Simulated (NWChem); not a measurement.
# SF4 (sulfur tetrafluoride) at PBE/MIDI!

What is the vertical ionisation energy of SF4 (sulfur tetrafluoride) at PBE/MIDI!? 

The calculation is run with NWChem 7.3.0.

1 further run of the same task is left out (it didn't finish).

**Measured values to compare with.**

NIST CCCBDB quotes, for the gas: dipole moment 0.63 D.

The runs below are set against these values where they give the same quantity.

## Step 1: Starting point

SF4 has 5 atoms, charge 0, and is taken as a singlet. SMILES: `FS(F)(F)F`. The coordinates come from a PBE0-D4/def2-TZVP relaxation.

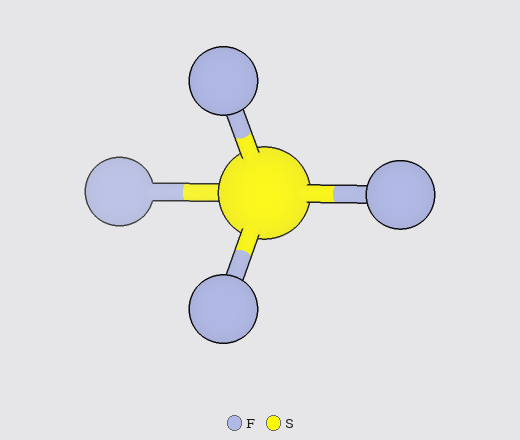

Viewed from a chosen angle; fluorine light blue, sulfur yellow.

## Step 2: The energy at PBE/MIDI!

run.nw reads:

```
START run
memory stack 880 mb heap 220 mb global 1100 mb
charge 0

GEOMETRY units angstrom noautosym nocenter noautoz
F       -0.561200      -0.228000       1.172800
S        0.064000      -0.357400      -0.243000
F        1.536700      -0.462000       0.491400
F       -1.440100      -0.077300      -0.858200
F        0.400600       1.124600      -0.563100
END

BASIS spherical bse
* library "MIDI!"
END

DFT
xc xpbe96 cpbe96
grid fine
convergence energy 1e-08
maxiter 100
mulliken
noprint "final vectors analysis"
END

TASK dft energy
```

On the command line:

```bash
$ nwchem run.nw > run.out
```

Standard output:

```text
[...]
          Wavefunction type:  closed shell.
          No. of atoms     :     5
          No. of electrons :    52
[...]
          Charge           :     0
          Spin multiplicity:     1
[...]
          AO basis - number of functions:    74
[...]
              XC Information
              --------------
          PerdewBurkeErnzerhof Exchange Functional  1.000
            Perdew 1991 LDA Correlation Functional  1.000 local
           PerdewBurkeErnz. Correlation Functional  1.000 non-local
[...]
 d= 0,ls=0.0,diis     1   -792.4932546253 -1.09D+03  3.73D-02  2.08D+00     0.9
[...]
 d= 0,ls=0.0,diis    10   -792.7365002148 -1.02D-09  5.44D-07  7.23D-09     7.0
         Total DFT energy =     -792.736500214781
      One electron energy =    -1695.229763269500
           Coulomb energy =      670.539346614132
    Exchange-Corr. energy =      -66.765144136865
 Nuclear repulsion energy =      298.719060577453
[...]
      Total Density - Mulliken Population Analysis
     ---------------------------------------------
    Atom       Charge   Shell Charges
 -----------   ------   -------------------------------------------------------
    1 F    9     9.07   1.99  1.06  0.85  2.41  2.74  0.01
    2 S   16    15.48   2.00  2.00  1.33  0.44  5.92  1.90  1.09  0.80
    3 F    9     9.19   1.99  1.05  0.88  2.41  2.84  0.01
    4 F    9     9.19   1.99  1.05  0.88  2.41  2.84  0.01
    5 F    9     9.07   1.99  1.06  0.85  2.41  2.74  0.01
[...]
```

It took 8.1 s on 1 thread of Intel Xeon Platinum 8488C (Sapphire Rapids), shared host; peak memory 0.11 GiB.

## Step 3: The doublet cation, same level

f4s.nw reads:

```
echo
start f4s
title "F4S"
memory 2200 mb
charge 1

geometry units atomic noautosym nocenter noautoz
F   -1.06051430  -0.43085756   2.21627080
S    0.12094247  -0.67538812  -0.45920345
F    2.90394214  -0.87305347   0.92861142
F   -2.72139459  -0.14607583  -1.62176296
F    0.75702429   2.12518600  -1.06410478
end

basis spherical bse
* library "MIDI!"
end

dft
xc xpbe96 cpbe96
mult 2
grid fine
convergence energy 1e-08
iterations 100
mulliken
noprint "final vectors analysis"
end

task dft
```

On the command line:

```bash
$ nwchem f4s.nw > f4s.out
```

Standard output:

```text
[...]
          Wavefunction type:  spin polarized.
          No. of atoms     :     5
          No. of electrons :    51
[...]
          Charge           :     1
          Spin multiplicity:     2
[...]
          AO basis - number of functions:    74
[...]
              XC Information
              --------------
          PerdewBurkeErnzerhof Exchange Functional  1.000
            Perdew 1991 LDA Correlation Functional  1.000 local
           PerdewBurkeErnz. Correlation Functional  1.000 non-local
[...]
 d= 0,ls=0.0,diis     1   -791.9915416583 -1.09D+03  2.07D-02  7.00D-01     1.4
[...]
 d= 0,ls=0.5,diis    48   -792.3239282548 -7.89D-09  1.07D-08  1.16D-08    48.2
[...]
         Total DFT energy =     -792.323928260619
      One electron energy =    -1678.436654994903
           Coulomb energy =      653.598233928825
    Exchange-Corr. energy =      -66.204546079529
 Nuclear repulsion energy =      298.719038884988
[...]
      Total Density - Mulliken Population Analysis
     ---------------------------------------------
    Atom       Charge   Shell Charges
 -----------   ------   -------------------------------------------------------
    1 F    9     8.93   1.99  1.09  0.83  2.39  2.62  0.02
    2 S   16    15.24   2.00  2.00  1.34  0.27  5.92  1.97  0.96  0.79
    3 F    9     8.95   1.99  1.09  0.85  2.37  2.63  0.01
    4 F    9     8.95   1.99  1.09  0.85  2.37  2.63  0.01
    5 F    9     8.93   1.99  1.09  0.83  2.39  2.62  0.02
[...]
      <S2> =      0.7524 (Exact =     0.7500)
[...]
```

Run time: 50 s. Hardware: 1 thread of Intel Xeon Platinum 8488C (Sapphire Rapids), shared host; peak memory 0.11 GiB.

## Step 4: Outcome

Level: PBE/MIDI!.

```
                                          quantity          value
                         singlet SF4: total energy  -792.73650 Eh
                        singlet SF4: dipole moment         0.05 D
                      doublet cation: total energy  -792.32393 Eh
                              doublet cation: ⟨S²⟩          0.752
vertical ionisation energy (to the doublet cation)      11.227 eV
```

In words: The vertical ionisation energy comes to 11.23 eV (259 kcal/mol). Mulliken charges (singlet SF4) run from -0.19 on F3 to +0.52 on S2. At PBE/MIDI!: The measured dipole moment is 0.63 D (NIST CCCBDB); the computed value is 0.58 D (92 %) too low.
